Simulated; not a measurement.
# TlGaSe2 (I4/mcm): a many-body input that goes wrong, and its mend

What is wrong with this input for TlGaSe2 (I4/mcm)?

Method: G0W0 on PBE, plane waves, PAW.

## 1. Starting point

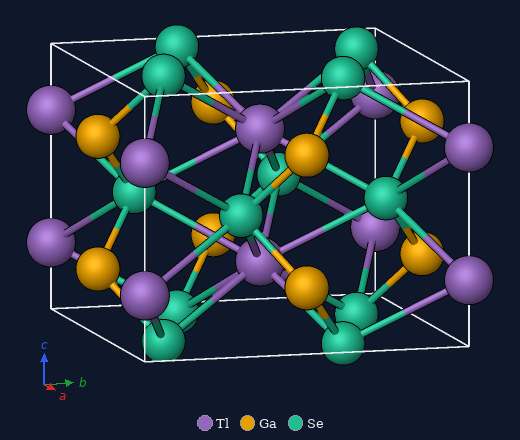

The starting structure, seen slightly off an axis (thallium purple, gallium orange, selenium teal). This picture shows the conventional cell, with its axes. Some periodic images of atoms are drawn too.

The cell and positions come from the Crystallography Open Database and are kept as given unless a step says otherwise. Spin-orbit coupling is left out unless a step names it. The default PAW set here is soft_2. Its files were made with PBE.

## 2. First try

The input, input.yaml:

```yaml
crystal:
  lattice:
    - [-4.0265, 4.0265, 3.2085]
    - [4.0265, -4.0265, 3.2085]
    - [4.0265, 4.0265, -3.2085]
  atoms:
    - { symbol: Tl, position: [0.25, 0.25, 0.0] }
    - { symbol: Tl, position: [0.75, 0.75, 0.0] }
    - { symbol: Ga, position: [0.75, 0.25, 0.5] }
    - { symbol: Ga, position: [0.25, 0.75, 0.5] }
    - { symbol: Se, position: [0.657, 0.157, 0.814] }
    - { symbol: Se, position: [0.157, 0.343, 0.5] }
    - { symbol: Se, position: [0.343, 0.843, 0.186] }
    - { symbol: Se, position: [0.843, 0.657, 0.5] }
kpoints:
  mp_grid: { grid: [2, 2, 2] }
hamiltonian:
  xc: pbe
scf:
  occupations: { method: fixed }
gw:
  n_empty_bands: 4
  ecut_chi: 60
  qp_bands: [v1, c9]
  qp_kpoints: band_edges
  screening: { model: contour_deformation }
```

The run is started by

```bash
dft run input.yaml --threads 3 --pin off --max-ram 64512MiB --backend cuda --events-out ev --progress --plain --runs-dir out --devices 1 --max-vram 24GiB  # rebuilt from the run's record
```

Numbers of over 12 decimals in the logs are rounded to 6 here.

Output:

```text
Error: invalid value for `gw.qp_bands`: [v1, c9] must end among the 62 bands that are solved (gw.n_empty_bands), of which c4 is the highest
```

Wall time 0.08 s (3 threads of AMD EPYC 7R13 (Zen 3), shared host); peak memory 0.11 GiB.

**What went wrong?**

The input was rejected at the start.

The program's message: “Error: invalid value for `gw.qp_bands`: [v1, c9] must end among the 62 bands that are solved (gw.n_empty_bands), of which c4 is the highest”

The fault: window above the summed bands. Levels can be corrected only among the bands that are solved.

## 3. A better input

G0W0 replaces the xc potential by the self-energy, built once from these orbitals. Only a window of levels is corrected, while the sums run over the empty bands that the input names.

Changes to input.yaml since step 2:

```diff
@@ -15,3 +15,3 @@
 kpoints:
-  mp_grid: { grid: [2, 2, 2] }
+  mp_grid: { grid: [4, 4, 4] }
 hamiltonian:
@@ -21,5 +21,5 @@
 gw:
-  n_empty_bands: 4
-  ecut_chi: 60
-  qp_bands: [v1, c9]
+  n_empty_bands: 338
+  ecut_chi: 80.0
+  qp_bands: [v2, c2]
   qp_kpoints: band_edges
```

Output:

```text
GPUs: using 1 of 1 available (devices: 1).
[...]
device memory: the entry about to start is reckoned to put 4.3 GiB on a device that reports 63.1 GiB free (of which the cap on the GPU budget leaves the run 24.0 GiB)
GPU FFT provider: cuFFT
GPU libraries: cuBLAS 13.8.2, cuFFT 12.4.0, cuSOLVER 12.3.4
Crystal: 8 atoms, lattice volume = 208.074 Å³
Basis set: ecut = 420 eV, 4047 PW (Γ)
Bands: 70, of which v1, the nominal top of the filled ones, is band 58 counted from 1 (57 counted from 0)
Symmetry: 16 space group operations
[...]
k-points: 13 of 64
[...]
GPU buffer pool allocated for 91125 grid points (all kernels)
GPU transforms: local potential and band sums: pruned to the plane-wave sphere, on 45×45×45
[...]
SCF iter   1: F=—  HF=-52335.017903 eV  |F-HF|=—  |Δ(HF+E_count)|=         —  Δρ=7.53e-4  dr2=7.79e-4  ethr=1.77e-3  ⟨swp⟩=5.0  Hψ=3054  notcnv=0  defer=125
[...]
1    57      6.8997   -17.6604     1.9205   -15.2629  0.7533     6.4179     6.4228  root
     1    58      7.0688   -17.8524     2.0367   -15.3562  0.7503     6.6046     6.6093  root
     1    59      9.6162    -9.8273    -3.0166   -13.0592  0.7716     9.8323     9.8314  root
     1    60      9.7544    -8.4733    -3.4317   -12.1823  0.7906    10.0327    10.0316  root
     2    57      6.7912   -16.7260     1.6912   -14.5299  0.7539     6.2805     6.2863  root
     2    58      6.9707   -17.2593     1.8731   -14.9392  0.7535     6.5195     6.5237  root
     2    59      8.7999    -9.1588    -2.8685   -12.1740  0.7850     8.9468     8.9464  root
     2    60      9.6113    -8.4309    -3.3578   -12.0615  0.7932     9.8852     9.8841  root
[...]
12    57      6.9973   -17.2651     2.1548   -14.6553  0.7419     6.5372     6.5423  root
    12    58      7.6064   -17.5593     1.4159   -15.7321  0.7615     7.1920     7.1951  root
    12    59      8.0701    -8.4330    -2.8688   -11.4502  0.7941     8.2189     8.2185  root
    12    60     10.4869   -10.6113    -3.7861   -14.9418  0.7649    11.0380    11.0312  root
[key lines of the parts left out:]
SCF converged after 7 iterations
Free energy (F): -52335.018325 eV
Fermi energy:    7.606381 eV
```

Elapsed: 29 s, on 1 × NVIDIA H100 80GB HBM3 (shared by 3 runs) with 3 threads; peak memory 1.9 GiB.

This step gave:

```yaml
bands_summed: 396
rpa_eps_infinity_on_this_mesh_eigenvalues: 8.744, 8.744, 9.290
plane_waves_in_the_screening_matrix: 341
q_points_in_the_mesh: 64
g0w0_gap_on_the_mesh: 1.023 eV
k_of_the_valence_top: -0.5, -0.5, -0.5
k_of_the_conduction_bottom: -0.5, -0.5, -0.5
starting_gap_on_the_mesh: 0.4638 eV
z_at_the_valence_top: 0.7615
z_at_the_conduction_bottom: 0.7941
least_direct_g0w0_gap_on_the_computed_points: 1.023 eV
```

The gap on the mesh goes from 0.46 eV to 1.02 eV, a correction of +0.56 eV. Between the two edge states, bare exchange in place of the xc potential would open the gap by 4.84 eV, and correlation takes back 4.28 eV.

## 4. What came out

| Property | Result |
| --- | --- |
| first try | refused after 0.08 s |
| better run | G0W0 gap on the mesh 1.02 eV (4×4×4 mesh, 338 empty bands, screening to 80 eV) |

What this shows: The second run differs in: mesh, empty bands, screening cutoff (eV) and levels asked. Bands and cutoff are finite, so the gap is not at the basis limit. The miss can reach some tenths of an eV and take either sign; the mesh is an error of its own. Where an edge is built on 6p states of lead, bismuth or thallium, scalar-relativistic gaps usually stand too wide, by a few tenths to over one eV. The many-body steps are scalar-relativistic: spin-orbit coupling is not in them.

[Paths, hosts, dates, memory and timing lines, banners, echoed tables and standing remarks are left out of the program output.]

[Logs are printed without paths, hosts, clocks, repeated set-up lines and the standing remarks that a program may print on its own settings, such as how far it seeks lower states.]

[Runs of the session that timed out or met a known fault of the program may be left out.]

[Cells called generated may have been cut or substituted from an entry of the Crystallography Open Database or the Materials Project.]

[Hosts, paths, dates, database ids (printed as entryN), source tags and the programs' standing remarks are cut or masked in the printed files.]
